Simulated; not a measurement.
# BAsH₆: one molecule under many settings, part 2 of 2

Gaussian basis; the settings change from run to run. The steps go on from the part before.

### 6 B97/def2-SVP

This run has atoms shaken by 0.15 Å.

The input, in.yaml:

```yaml
crystal:
  periodic: [false, false, false]
  atoms:
    - {symbol: B, position_ang: [-0.484703, -0.099922, -0.876003]}
    - {symbol: As, position_ang: [0.772805, -0.288421, 0.636634]}
    - {symbol: H, position_ang: [-1.745334, -0.297421, -0.774303]}
    - {symbol: H, position_ang: [-0.002413, -0.147575, -1.727302]}
    - {symbol: H, position_ang: [-0.682777, 1.507134, -0.995476]}
    - {symbol: H, position_ang: [0.127989, 0.689437, 2.062118]}
    - {symbol: H, position_ang: [0.272933, -1.772097, 1.425041]}
    - {symbol: H, position_ang: [1.958839, 0.080807, 0.773421]}
basis:
  gaussian: {orbitals: def2-SVP}
hamiltonian: {xc: {name: B97}}
```

Command:

```sh
$ dft run in.yaml --threads 4 --pin off --events-out ev --progress --plain --max-ram 10444MiB
```

Output:

```text
Functional definition: B97
  name "B97"
  cite "Becke, J. Chem. Phys. 107, 8554 (1997) doi:10.1063/1.475007"
  parameter cx = 0.1943
  parameter cx0 = 0.8094
  parameter cx1 = 0.5073
  parameter cx2 = 0.7481
  parameter css0 = 0.1737
  parameter css1 = 2.3487
  parameter css2 = -2.4868
  parameter cos0 = 0.9454
  parameter cos1 = 0.7471
  parameter cos2 = -4.5961
  exchange = spin_sum(e_x_unif_s*poly(b97_u_x, cx0, cx1, cx2)) + cx*exact_x
  correlation = spin_sum(e_c_pw_same_spin*poly(b97_u_same, css0, css1, css2))
      + integral(e_c_pw_opposite_spin*poly(b97_u_opposite, cos0, cos1, cos2))
770 factors; integrals over basis functions are off by at most 1.6e-3 eV
mean field evaluation 1: about -61594.7093 eV, gradient 3.4e1 eV
mean field evaluation 2: about -61591.0598 eV, gradient 4.4e1 eV
mean field evaluation 4: about -61598.4936 eV, gradient 2.8e0 eV
mean field evaluation 8: about -61598.5713 eV, gradient 1.7e-1 eV
mean field evaluation 16: about -61598.5714 eV, gradient 3.2e-5 eV
mean field -61598.57137865 eV, -2263.7057451542 hartree, gradient 3.2e-5 eV, S^2 0.000000; 0 other end points of the search recorded, 0 dependent functions left out
reference -61598.57139986 eV, -2263.7057459335 hartree; 22, 22 occupied and 54, 54 virtual orbitals, 770 factors
Total energy: -61598.57139986 eV, -2263.7057459335 hartree
```

Wall time 1.4 s (4 threads of Arm Neoverse V1, shared host).

### 7 r2SCANh/x2c-TZVPPall

The input, in.yaml:

```yaml
crystal:
  periodic: [false, false, false]
  atoms:
    - {symbol: B, position_ang: [-0.625364, 0.179003, -1.004078]}
    - {symbol: As, position_ang: [0.463822, -0.139875, 0.702010]}
    - {symbol: H, position_ang: [-1.733568, -0.172438, -0.679931]}
    - {symbol: H, position_ang: [-0.071566, -0.531797, -1.807137]}
    - {symbol: H, position_ang: [-0.491115, 1.364901, -1.184472]}
    - {symbol: H, position_ang: [0.073970, 0.593189, 1.959594]}
    - {symbol: H, position_ang: [0.540872, -1.535702, 1.264743]}
    - {symbol: H, position_ang: [1.935149, 0.185618, 0.693471]}
basis:
  gaussian: {orbitals: x2c-TZVPPall}
hamiltonian: {xc: {name: r2SCANh}}
```

Same command.

Output:

```text
Functional definition: r2SCANh
  name "r2SCANh"
  cite "Bursch, Neugebauer, Ehlert & Grimme, J. Chem. Phys. 156, 134105 (2022) doi:10.1063/5.0086040"
  cite "Furness, Kaplan, Ning, Perdew & Sun, J. Phys. Chem. Lett. 11, 8208 (2020) doi:10.1021/acs.jpclett.0c02405"
  cite "Furness, Kaplan, Ning, Perdew & Sun, J. Phys. Chem. Lett. 11, 9248 (2020) doi:10.1021/acs.jpclett.0c03077"
  parent r2scan
  parameter a = 0.1
  parameter k0 = 0.174
  parameter k1 = 0.065
  parameter a1 = 4.9479
  exchange = (1 - a)*r2scan_x(k0 = k0, k1 = k1, a1 = a1) + a*exact_x
  correlation = r2scan_c
920 factors; their error is unknown
mean field evaluation 1: about -62286.9293 eV, gradient 3.8e1 eV
mean field evaluation 2: about -62285.1203 eV, gradient 4.3e1 eV
mean field evaluation 4: about -62291.1444 eV, gradient 1.4e0 eV
mean field evaluation 8: about -62291.2066 eV, gradient 3.1e-2 eV
mean field -62291.20664568 eV, -2289.1596217325 hartree, gradient 5.8e-5 eV, S^2 0.000000; 0 other end points of the search recorded, 0 dependent functions left out
reference -62291.20665736 eV, -2289.1596221617 hartree; 22, 22 occupied and 141, 141 virtual orbitals, 920 factors
Total energy: -62291.20665736 eV, -2289.1596221617 hartree
Relativity: scalar
```

It took 2.2 s on 4 threads of Arm Neoverse V1, shared host.

### 8 LC-wPBE/x2c-TZVPPall

Options: multiplicity 3, coordinates scaled by 1.25.

The input, in.yaml:

```yaml
crystal:
  periodic: [false, false, false]
  atoms:
    - {symbol: B, position_ang: [-0.781705, 0.223754, -1.255097]}
    - {symbol: As, position_ang: [0.579777, -0.174844, 0.877512]}
    - {symbol: H, position_ang: [-2.166960, -0.215547, -0.849913]}
    - {symbol: H, position_ang: [-0.089457, -0.664746, -2.258921]}
    - {symbol: H, position_ang: [-0.613894, 1.706127, -1.480590]}
    - {symbol: H, position_ang: [0.092463, 0.741486, 2.449493]}
    - {symbol: H, position_ang: [0.676090, -1.919627, 1.580929]}
    - {symbol: H, position_ang: [2.418936, 0.232023, 0.866838]}
basis:
  gaussian: {orbitals: x2c-TZVPPall}
magnetization: {spin_polarized: true, initial_magnetization: 2}
hamiltonian: {xc: {name: LC-wPBE}}
output: {forces: true}
```

Same command.

Output:

```text
Functional definition: LC-wPBE
  name "LC-wPBE"
  cite "Vydrov & Scuseria, J. Chem. Phys. 125, 234109 (2006) doi:10.1063/1.2409292"
  cite "Heyd & Scuseria, J. Chem. Phys. 120, 7274 (2004) doi:10.1063/1.1668634"
  cite "Ernzerhof & Perdew, J. Chem. Phys. 109, 3313 (1998) doi:10.1063/1.476928"
  cite "Perdew, Burke & Ernzerhof, Phys. Rev. Lett. 77, 3865 (1996) doi:10.1103/PhysRevLett.77.3865"
  parent pbe
  parameter omega = 0.4/bohr
  exchange = pbe_x_sr(omega) + exact_x_lr(omega)
  correlation = pbe_c
911 factors; their error is unknown
304 factors; integrals over basis functions are off by at most 3.2e-5 eV
mean field evaluation 1: about -62273.7756 eV, gradient 1.6e1 eV
mean field evaluation 2: about -62274.7568 eV, gradient 1.5e1 eV
mean field evaluation 4: about -62275.2827 eV, gradient 1.2e0 eV
mean field evaluation 8: about -62275.3851 eV, gradient 2.4e-1 eV
mean field evaluation 16: about -62275.3565 eV, gradient 2.0e-3 eV
mean field evaluation 32: about -62275.4050 eV, gradient 4.9e-3 eV
mean field -62275.40501102 eV, -2288.5789223693 hartree, gradient 1.0e-5 eV, S^2 2.012089; 6 other end points of the search recorded, 0 dependent functions left out
the calculation of the forces begins
reference -62275.40501103 eV, -2288.5789223696 hartree; 23, 21 occupied and 140, 142 virtual orbitals, 911 factors
Total energy: -62275.40501103 eV, -2288.5789223696 hartree
Relativity: scalar
Atom 0 at    -0.781705     0.223754    -1.255097 Å, force    -1.488787     0.559190    -2.376165 eV/Å
Atom 1 at     0.579777    -0.174844     0.877512 Å, force     2.017045     3.787689     1.743612 eV/Å
Atom 2 at    -2.166960    -0.215547    -0.849913 Å, force     3.602282     0.987616    -0.621849 eV/Å
Atom 3 at    -0.089457    -0.664746    -2.258921 Å, force    -1.455774     2.080561     2.808514 eV/Å
Atom 4 at    -0.613894     1.706127    -1.480590 Å, force    -0.155096    -3.506089     0.890563 eV/Å
Atom 5 at     0.092463     0.741486     2.449493 Å, force     0.818468    -1.009238    -2.962160 eV/Å
Atom 6 at     0.676090    -1.919627     1.580929 Å, force    -0.112061    -2.775282     0.728454 eV/Å
Atom 7 at     2.418936     0.232023     0.866838 Å, force    -3.226076    -0.124447    -0.210970 eV/Å
Dipole moment:     0.255069    -0.025618     0.383806 e Å
```

Wall time 7.5 s (4 threads of Arm Neoverse V1, shared host); peak memory 0.41 GiB.

Largest force 4.632 eV/Å, dipole 2.22 D, ⟨S²⟩ 2.012.

### 9 B97/def2-mTZVP

Set apart from the defaults: the search for lower states set to full.

The input, in.yaml:

```yaml
crystal:
  periodic: [false, false, false]
  atoms:
    - {symbol: B, position_ang: [-0.625364, 0.179003, -1.004078]}
    - {symbol: As, position_ang: [0.463822, -0.139875, 0.702010]}
    - {symbol: H, position_ang: [-1.733568, -0.172438, -0.679931]}
    - {symbol: H, position_ang: [-0.071566, -0.531797, -1.807137]}
    - {symbol: H, position_ang: [-0.491115, 1.364901, -1.184472]}
    - {symbol: H, position_ang: [0.073970, 0.593189, 1.959594]}
    - {symbol: H, position_ang: [0.540872, -1.535702, 1.264743]}
    - {symbol: H, position_ang: [1.935149, 0.185618, 0.693471]}
basis:
  gaussian: {orbitals: def2-mTZVP}
hamiltonian: {xc: {name: B97}}
scf: {lower_state_search: full}
output: {forces: true}
```

Launched as before.

Output:

```text
Functional definition: B97
  name "B97"
  cite "Becke, J. Chem. Phys. 107, 8554 (1997) doi:10.1063/1.475007"
  parameter cx = 0.1943
  parameter cx0 = 0.8094
  parameter cx1 = 0.5073
  parameter cx2 = 0.7481
  parameter css0 = 0.1737
  parameter css1 = 2.3487
  parameter css2 = -2.4868
  parameter cos0 = 0.9454
  parameter cos1 = 0.7471
  parameter cos2 = -4.5961
  exchange = spin_sum(e_x_unif_s*poly(b97_u_x, cx0, cx1, cx2)) + cx*exact_x
  correlation = spin_sum(e_c_pw_same_spin*poly(b97_u_same, css0, css1, css2))
      + integral(e_c_pw_opposite_spin*poly(b97_u_opposite, cos0, cos1, cos2))
768 factors; integrals over basis functions are off by at most 9.9e-4 eV
mean field evaluation 1: about -61607.3431 eV, gradient 3.7e1 eV
mean field evaluation 2: about -61607.4225 eV, gradient 3.7e1 eV
mean field evaluation 4: about -61611.4492 eV, gradient 2.6e0 eV
mean field evaluation 8: about -61611.4736 eV, gradient 2.3e-2 eV
mean field -61611.47362029 eV, -2264.1798937891 hartree, gradient 1.8e-5 eV, S^2 0.000000; 0 other end points of the search recorded, 0 dependent functions left out
the calculation of the forces begins
reference -61611.47364646 eV, -2264.1798947507 hartree; 22, 22 occupied and 51, 51 virtual orbitals, 768 factors
Total energy: -61611.47364646 eV, -2264.1798947507 hartree
Atom 0 at    -0.625364     0.179003    -1.004078 Å, force    -0.123601     0.036539    -0.194560 eV/Å
Atom 1 at     0.463822    -0.139875     0.702010 Å, force     0.080192    -0.022329     0.124577 eV/Å
Atom 2 at    -1.733568    -0.172438    -0.679931 Å, force     0.014905     0.021040    -0.054144 eV/Å
Atom 3 at    -0.071566    -0.531797    -1.807137 Å, force    -0.048382     0.034399    -0.011517 eV/Å
Atom 4 at    -0.491115     1.364901    -1.184472 Å, force    -0.031905    -0.037591    -0.034934 eV/Å
Atom 5 at     0.073970     0.593189     1.959594 Å, force    -0.010726     0.040322     0.096355 eV/Å
Atom 6 at     0.540872    -1.535702     1.264743 Å, force     0.017449    -0.088089     0.053603 eV/Å
Atom 7 at     1.935149     0.185618     0.693471 Å, force     0.102067     0.015710     0.020621 eV/Å
Dipole moment:     0.447974    -0.131216     0.701795 e Å
```

It took 1.6 s on 4 threads of Arm Neoverse V1, shared host.

Largest force 0.233 eV/Å, dipole 4.05 D.

### 10 The runs in one table

| level | charge | multiplicity | geometry | functions | energy (eV) | time |
| --- | --- | --- | --- | --- | --- | --- |
| r2SCAN/ANO-RCC-VTZP | 1 | 2 | relaxed | 157 | -62279.253 | 51 s |
| r2SCANh/def2-TZVPD | -1 | 2 | relaxed | 145 | -61612.991 | 16 s |
| r2SCAN/def2-mTZVPP | 0 | 1 | relaxed | 85 | -62141.466 | 2 s |
| wB97X-V/def2-TZVPP | 0 | 1 | relaxed | 163 | -61609.061 | 4.2 s |
| B97/def2-SVP | 0 | 1 | shaken | 76 | -61598.571 | 1.4 s |
| r2SCANh/x2c-TZVPPall | 0 | 1 | relaxed | 163 | -62291.207 | 2.2 s |
| LC-wPBE/x2c-TZVPPall | 0 | 3 | scaled | 163 | -62275.405 | 7.5 s |
| B97/def2-mTZVP | 0 | 1 | relaxed | 73 | -61611.474 | 1.6 s |

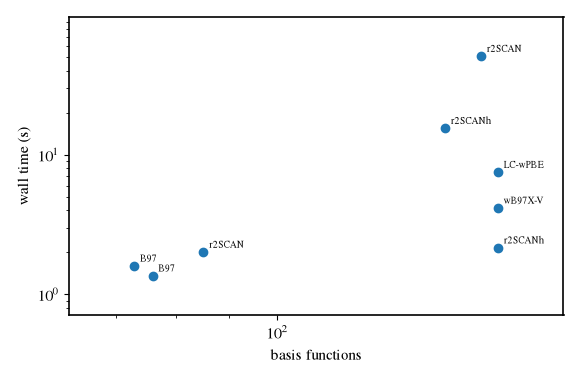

Wall time against the number of basis functions (shared host).

### 11 Outcome

What follows sums up all 2 parts.

| quantity | value |
| --- | --- |
| runs | 8 |
| quickest | B97/def2-SVP, 1.4 s |
| slowest | r2SCAN/ANO-RCC-VTZP, 51 s |
| spread of total energies, same state and geometry | 682.1 eV |
| dipole, same state and geometry | 4.02 to 4.05 D |

**Reading.** Run time spans a factor of 38, from B97/def2-SVP to r2SCAN/ANO-RCC-VTZP. The jobs differ in tasks and options as well as level. The totals spread over 682 eV; they can't be compared across methods or bases. Some of these runs are scalar-relativistic and others not, which shifts the totals of all-electron atoms past neon by eV; core potentials, where a basis has them, take the core out of the total altogether. At the PBE0-D4/def2-TZVP geometry and in the same state, runs without warnings or point charges leave forces up to 0.37 eV/Å (wB97X-V/def2-TZVPP). At that geometry and state the dipole changes by 1 % between the lowest and highest value.
